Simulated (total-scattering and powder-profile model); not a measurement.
# How small particles of Mo₅Si₃ scatter

Mo₅Si₃, tetragonal, space group I4/mcm (No. 140), a = 9.620 Å and c = 4.900 Å. The scattering of X-rays by spheres cut from this crystal, 1.6, 3 and 3.6 nm across, was summed over all pairs of atoms (Debye's formula). The particles keep the crystal's positions; real surfaces would relax.

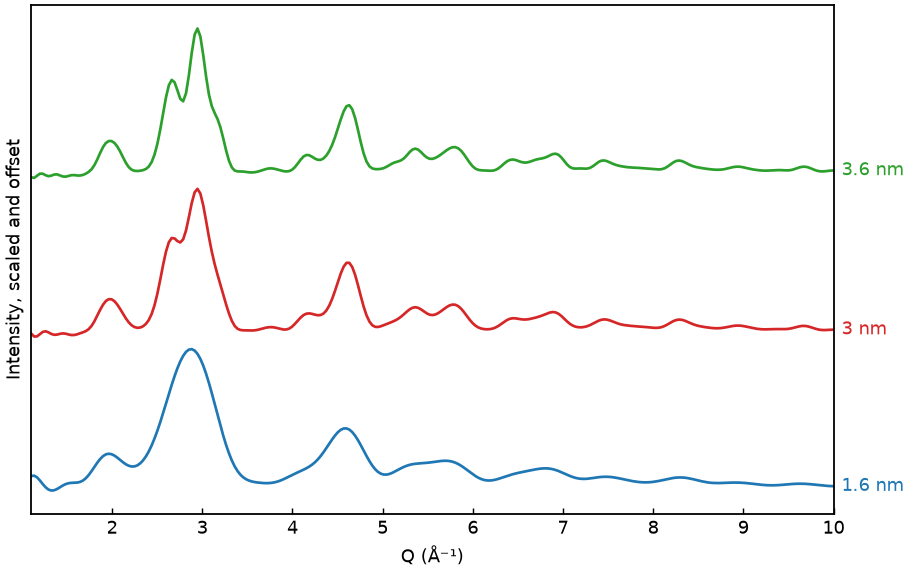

The strongest peak of the largest particle stands at 2.95 Å⁻¹. Its width at half height, counted from the valleys beside it, shrinks from 0.59 Å⁻¹ at 1.6 nm to 0.21 Å⁻¹ at 3.6 nm. A sphere of diameter D gives peaks about 7/D wide, 0.19 Å⁻¹ for 3.6 nm. The smallest particle has only 152 atoms, the largest 1744. With so few, the lines of the crystal become broad humps.

Unless a measurement is named, the values are calculated.
